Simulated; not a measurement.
**Run report: C2H6FGaSe, molecular dynamics (part 1 of 2)**

The run: molecular dynamics of C2H6FGaSe. Method and program: RKS r2SCAN/6-31G*.

The geometry comes from this level: PBE0-D4/def2-TZVP. Figures and captions count atoms from 1; the log counts them from 0 in places.

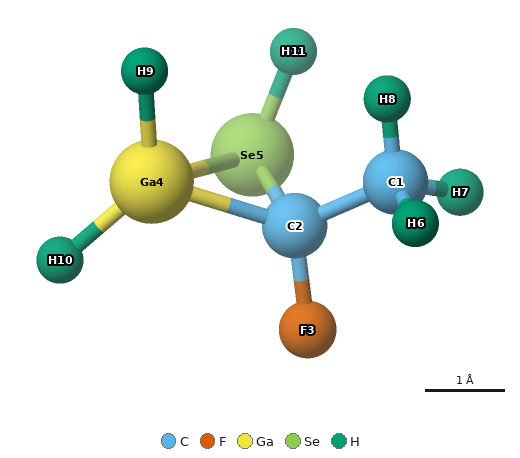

**Figure 1.** The starting structure (ball-and-stick view, seen at a tilt; atoms are numbered from 1 in the order of the input). Sticks mark near contacts.

### Summary

- outcome: finished
- mean temperature over the second half: 771 K
- trajectory: 20 steps, 10 fs
- ensemble: nvt_langevin
- temperature in the input: 1500 K
- time step: 0.5 fs
- potential energy (last step): −122596.0696 eV
- SCF solution under orbital rotations (last step): stable
- largest force (length of the vector) (last step): 2.215 eV/Å
- dipole moment (last step): 1.68 D
- hardware: 4 threads of Intel Xeon, 15 GiB of memory available, shared host
- wall time: 35 s (CPU time 2.2 min)
- peak memory: 0.26 GiB

So short a trajectory is not equilibrated. The logged temperature at the start can lie below the typed one, since it is counted over all degrees of freedom. The temperature stays far from the 1500 K of the thermostat over the second half: the run isn't equilibrated.

### Input
```yaml
crystal:
  periodic: [false, false, false]
  atoms:
    - {symbol: C, position_ang: [0.651130, 0.565719, 1.151548]}
    - {symbol: C, position_ang: [0.414791, 0.324985, -0.306211]}
    - {symbol: F, position_ang: [1.288271, 1.081459, -1.047857]}
    - {symbol: Ga, position_ang: [-0.187232, -1.396400, -1.111123]}
    - {symbol: Se, position_ang: [-1.456065, 0.978229, -0.880429]}
    - {symbol: H, position_ang: [1.662769, 0.227714, 1.396100]}
    - {symbol: H, position_ang: [0.568702, 1.625212, 1.410513]}
    - {symbol: H, position_ang: [-0.050352, -0.009599, 1.757284]}
    - {symbol: H, position_ang: [-0.902519, -2.384065, -0.132690]}
    - {symbol: H, position_ang: [0.111417, -1.624023, -2.623335]}
    - {symbol: H, position_ang: [-2.100912, 0.610758, 0.386218]}
basis:
  gaussian: {orbitals: "6-31G*"}
hamiltonian: {xc: {name: r2SCAN}}
md: {timestep: 0.5 fs, n_steps: 20, ensemble: nvt_langevin, temperature: 1500, initial_velocities: maxwell_boltzmann, friction: 0.01, seed: 287}
```

Run as:
```bash
dft run in.yaml --threads 4 --pin off --events-out ev --progress --plain --max-ram 10444MiB
```

### Log
```
Functional definition: r2SCAN
  name "r2SCAN"
  cite "Furness, Kaplan, Ning, Perdew & Sun, J. Phys. Chem. Lett. 11, 8208 (2020) doi:10.1021/acs.jpclett.0c02405"
  cite "Furness, Kaplan, Ning, Perdew & Sun, J. Phys. Chem. Lett. 11, 9248 (2020) doi:10.1021/acs.jpclett.0c03077"
  parent r2scan
  parameter k0 = 0.174
  parameter k1 = 0.065
  parameter a1 = 4.9479
  exchange = r2scan_x(k0 = k0, k1 = k1, a1 = a1)
  correlation = r2scan_c
1490 factors; their error is unknown
mean field evaluation 1: about -122592.0231 eV, gradient 4.8e1 eV
mean field evaluation 2: about -122585.8410 eV, gradient 6.9e1 eV
mean field evaluation 4: about -122596.7247 eV, gradient 4.3e0 eV
mean field evaluation 8: about -122596.6829 eV, gradient 4.2e-1 eV
mean field evaluation 16: about -122596.6831 eV, gradient 5.7e-5 eV
mean field -122596.68308501 eV, -4505.3450043575 hartree, gradient 5.6e-5 eV, S^2 0.000000; 0 other end points of the search recorded, 0 dependent functions left out
the calculation of the forces begins
reference -122596.68310007 eV, -4505.3450049110 hartree; 46, 46 occupied and 81, 81 virtual orbitals, 1490 factors
md step     0: t =     0.00 fs  T =  1363.6 K  F+E_penalty+E_count = -122596.68308501 eV  E_kin = 1.938900 eV  (28 SCF iters)
these checks for a lower state are left out or cut short: starts, cluster_reference, orbital_swaps, neighbouring_geometries, increment
1490 factors; their error is unknown
mean field -122596.64272621 eV, -4505.3435211991 hartree, gradient 2.2e-5 eV, S^2 0.000000; 0 other end points of the search recorded, 0 dependent functions left out
[... from here on the field's lines of each further geometry are left out, up to the last ...]
md step     1: t =     0.50 fs  T =  1310.5 K  F+E_penalty+E_count = -122596.64272621 eV  E_kin = 1.863383 eV  (31 SCF iters)
md step     2: t =     1.00 fs  T =  1243.8 K  F+E_penalty+E_count = -122596.53387188 eV  E_kin = 1.768556 eV  (31 SCF iters)
md step     3: t =     1.50 fs  T =  1179.2 K  F+E_penalty+E_count = -122596.38407620 eV  E_kin = 1.676664 eV  (31 SCF iters)
md step     4: t =     2.00 fs  T =  1036.5 K  F+E_penalty+E_count = -122596.24101726 eV  E_kin = 1.473726 eV  (31 SCF iters)
md step     5: t =     2.50 fs  T =  1014.4 K  F+E_penalty+E_count = -122596.14327662 eV  E_kin = 1.442330 eV  (31 SCF iters)
md step     6: t =     3.00 fs  T =   994.2 K  F+E_penalty+E_count = -122596.08703262 eV  E_kin = 1.413638 eV  (32 SCF iters)
md step     7: t =     3.50 fs  T =   879.8 K  F+E_penalty+E_count = -122596.04953758 eV  E_kin = 1.250897 eV  (33 SCF iters)
md step     8: t =     4.00 fs  T =   822.2 K  F+E_penalty+E_count = -122596.01389133 eV  E_kin = 1.169080 eV  (33 SCF iters)
md step     9: t =     4.50 fs  T =   804.0 K  F+E_penalty+E_count = -122595.97167317 eV  E_kin = 1.143229 eV  (33 SCF iters)
md step    10: t =     5.00 fs  T =   816.6 K  F+E_penalty+E_count = -122595.92430485 eV  E_kin = 1.161071 eV  (32 SCF iters)
md step    11: t =     5.50 fs  T =   780.8 K  F+E_penalty+E_count = -122595.87449336 eV  E_kin = 1.110175 eV  (33 SCF iters)
md step    12: t =     6.00 fs  T =   769.3 K  F+E_penalty+E_count = -122595.82644533 eV  E_kin = 1.093802 eV  (32 SCF iters)
md step    13: t =     6.50 fs  T =   757.5 K  F+E_penalty+E_count = -122595.78749573 eV  E_kin = 1.077000 eV  (32 SCF iters)
md step    14: t =     7.00 fs  T =   717.6 K  F+E_penalty+E_count = -122595.76581292 eV  E_kin = 1.020292 eV  (32 SCF iters)
md step    15: t =     7.50 fs  T =   688.1 K  F+E_penalty+E_count = -122595.76762017 eV  E_kin = 0.978412 eV  (32 SCF iters)
md step    16: t =     8.00 fs  T =   673.6 K  F+E_penalty+E_count = -122595.79287260 eV  E_kin = 0.957804 eV  (33 SCF iters)
md step    17: t =     8.50 fs  T =   731.9 K  F+E_penalty+E_count = -122595.84093893 eV  E_kin = 1.040720 eV  (52 SCF iters)
md step    18: t =     9.00 fs  T =   746.8 K  F+E_penalty+E_count = -122595.90937200 eV  E_kin = 1.061892 eV  (33 SCF iters)
md step    19: t =     9.50 fs  T =   869.1 K  F+E_penalty+E_count = -122595.99115604 eV  E_kin = 1.235779 eV  (33 SCF iters)
the calculation of the forces begins
reference -122596.06963994 eV, -4505.3224606672 hartree; 46, 46 occupied and 81, 81 virtual orbitals, 1490 factors
1490 factors; their error is unknown
mean field evaluation 192: about -122585.1049 eV, gradient 6.9e1 eV
mean field -122596.06962475 eV, -4505.3224601090 hartree, gradient 8.3e-6 eV, S^2 0.000000; 1 other end points of the search recorded, 0 dependent functions left out
the calculation of the forces begins
reference -122596.06963994 eV, -4505.3224606672 hartree; 46, 46 occupied and 81, 81 virtual orbitals, 1490 factors
md step    20: t =    10.00 fs  T =   932.0 K  F+E_penalty+E_count = -122596.06962475 eV  E_kin = 1.325203 eV  (52 SCF iters)
```

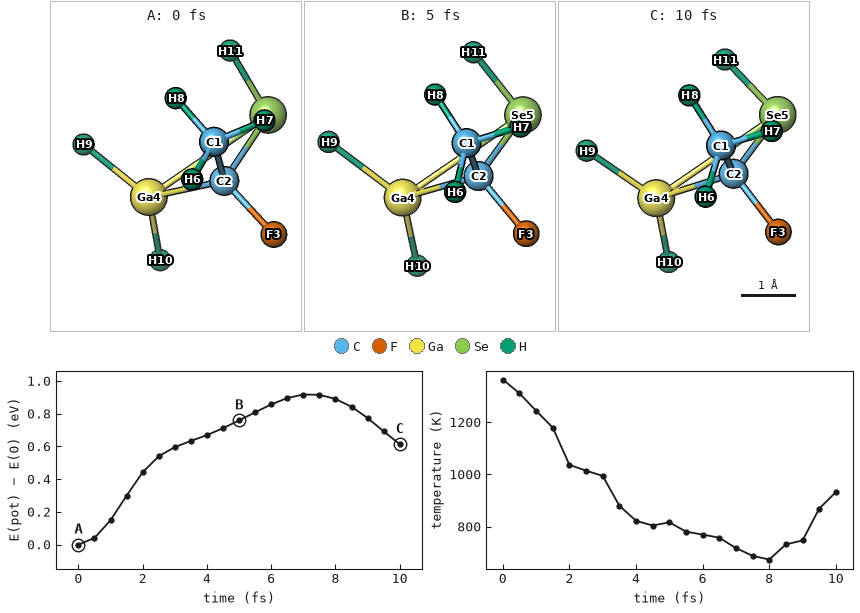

**Figure 2.** Frames of the molecular dynamics (ball-and-stick, seen at an oblique angle) above the curves, on which the letters mark them. The trajectory kept here has 21 frames over 10 fs. The temperature starts at 1364 K, ranges from 674 to 1364 K and averages 771 K over the second half. The potential energy ends 0.613 eV above its first value. After an unweighted best fit of the last frame on the first, the root-mean-square displacement is 0.20 Å, and H11 has moved furthest (0.42 Å).

```
Total energy: -122596.06963994 eV, -4505.3224606672 hartree
Atom 0 at     0.778434     0.570001     1.283381 Å, force    -0.377284    -0.163591    -1.938343 eV/Å
Atom 1 at     0.306209     0.367698    -0.205289 Å, force     1.384167    -1.586205     0.688333 eV/Å
Atom 2 at     1.248165     1.027326    -0.966038 Å, force     0.237592     0.711481    -0.512478 eV/Å
Atom 3 at    -0.159435    -1.417727    -1.124943 Å, force     0.179049     0.453319     1.531182 eV/Å
Atom 4 at    -1.474606     0.990964    -0.917138 Å, force     0.020029     0.628549    -0.313274 eV/Å
Atom 5 at     1.884796     0.273049     1.238636 Å, force    -1.693805    -0.358785     0.681387 eV/Å
Atom 6 at     0.802341     1.620578     1.489999 Å, force    -0.024457     1.114231     0.127524 eV/Å
Atom 7 at     0.034017     0.151265     1.986623 Å, force     0.974380    -0.542002    -0.043429 eV/Å
Atom 8 at    -0.691774    -2.457649    -0.042777 Å, force    -0.194408     0.143957    -0.418113 eV/Å
Atom 9 at     0.231423    -1.601502    -2.581298 Å, force     0.080564    -0.040306    -0.503160 eV/Å
Atom 10 at    -2.166735     0.256617     0.108391 Å, force    -0.585827    -0.360647     0.700372 eV/Å
Dipole moment:    -0.123362     0.018623     0.326909 e Å
```

### Trajectory as extended XYZ (Å, eV, eV/Å), 19 of the 21 frames kept, from step=0 to step=20
```
11
Properties=species:S:1:pos:R:3:forces:R:3 step=0 time_fs=0.0 energy=-122596.68308 temperature=1363.6
C     0.6511    0.5657    1.1515   -0.0186   0.0239   0.1122
C     0.4148    0.3250   -0.3062    0.0789  -0.3929  -0.0190
F     1.2883    1.0815   -1.0479    0.2228   0.1946  -0.1630
Ga   -0.1872   -1.3964   -1.1111    0.0137  -0.0069   0.0243
Se   -1.4561    0.9782   -0.8804   -0.2703   0.1712  -0.2935
H     1.6628    0.2277    1.3961    0.1323  -0.0391   0.0191
H     0.5687    1.6252    1.4105    0.0128   0.1447   0.0436
H    -0.0504   -0.0096    1.7573   -0.0794  -0.0736   0.0972
H    -0.9025   -2.3841   -0.1327   -0.0083   0.0236  -0.0121
H     0.1114   -1.6240   -2.6233   -0.0054   0.0245   0.0239
H    -2.1009    0.6108    0.3862   -0.0785  -0.0701   0.1673
11
Properties=species:S:1:pos:R:3:forces:R:3 step=1 time_fs=0.5 energy=-122596.64273 temperature=1310.5
C     0.6595    0.5622    1.1622   -1.1584   1.1056  -0.4063
C     0.4048    0.3260   -0.3020    0.2571  -0.2918   0.0993
F     1.2872    1.0783   -1.0458    0.1326   0.1424  -0.1143
Ga   -0.1862   -1.3968   -1.1119   -0.0690  -0.2647   0.0513
Se   -1.4563    0.9794   -0.8822   -0.3595   0.1278  -0.1024
H     1.6533    0.2537    1.3729    1.1465  -0.5338   0.3599
H     0.5834    1.6402    1.4216   -0.0025  -0.3546  -0.1174
H    -0.0582    0.0090    1.7627   -0.0137  -0.2159   0.2359
H    -0.9010   -2.4061   -0.1076    0.1430   0.2569  -0.2802
H     0.1274   -1.6176   -2.6407   -0.0716   0.0382   0.2672
H    -2.1096    0.5873    0.3827   -0.0046  -0.0102   0.0069
11
Properties=species:S:1:pos:R:3:forces:R:3 step=2 time_fs=1.0 energy=-122596.53387 temperature=1243.8
C     0.6678    0.5589    1.1730   -2.3193   2.0896  -0.9204
C     0.3949    0.3268   -0.2977    0.4542  -0.1878   0.2155
F     1.2865    1.0754   -1.0435    0.0340   0.0847  -0.0626
Ga   -0.1853   -1.3970   -1.1125   -0.1204  -0.4831   0.0588
Se   -1.4566    0.9804   -0.8841   -0.4536   0.0794   0.0910
H     1.6473    0.2787    1.3513    2.2087  -0.9935   0.6506
H     0.5977    1.6544    1.4319   -0.0258  -0.7751  -0.2487
H    -0.0633    0.0272    1.7685    0.0257  -0.3702   0.3905
H    -0.8979   -2.4276   -0.0839    0.2598   0.4512  -0.5064
H     0.1426   -1.6112   -2.6576   -0.1339   0.0486   0.4870
H    -2.1175    0.5635    0.3796    0.0707   0.0561  -0.1553
11
Properties=species:S:1:pos:R:3:forces:R:3 step=3 time_fs=1.5 energy=-122596.38408 temperature=1179.2
C     0.6763    0.5560    1.1837   -3.3655   2.8756  -1.3552
C     0.3850    0.3276   -0.2931    0.6583  -0.0949   0.3186
F     1.2857    1.0726   -1.0407   -0.0593   0.0328  -0.0203
Ga   -0.1844   -1.3972   -1.1131   -0.1493  -0.6592   0.0473
Se   -1.4567    0.9813   -0.8862   -0.5644   0.0216   0.3039
H     1.6463    0.3015    1.3311    3.1474  -1.3700   0.8603
H     0.6123    1.6666    1.4417   -0.0572  -1.0924  -0.3512
H    -0.0678    0.0449    1.7744    0.0753  -0.5124   0.5365
H    -0.8952   -2.4474   -0.0634    0.3468   0.6061  -0.6882
H     0.1550   -1.6052   -2.6744   -0.1882   0.0579   0.6854
H    -2.1254    0.5388    0.3775    0.1561   0.1349  -0.3372
11
Properties=species:S:1:pos:R:3:forces:R:3 step=4 time_fs=2.0 energy=-122596.24102 temperature=1036.5
C     0.6844    0.5542    1.1942   -4.0355   3.3328  -1.6581
C     0.3752    0.3283   -0.2883    0.8678  -0.0135   0.4158
F     1.2846    1.0696   -1.0379   -0.1439  -0.0111   0.0132
Ga   -0.1835   -1.3976   -1.1137   -0.1715  -0.7983   0.0466
Se   -1.4567    0.9823   -0.8884   -0.6773  -0.0389   0.5098
H     1.6528    0.3208    1.3138    3.6685  -1.5950   0.9550
H     0.6270    1.6755    1.4503   -0.0986  -1.2831  -0.4150
H    -0.0721    0.0598    1.7811    0.1691  -0.6042   0.6375
H    -0.8926   -2.4648   -0.0442    0.4128   0.7299  -0.8377
H     0.1629   -1.6000   -2.6896   -0.2289   0.0633   0.8451
H    -2.1326    0.5135    0.3753    0.2375   0.2180  -0.5122
```
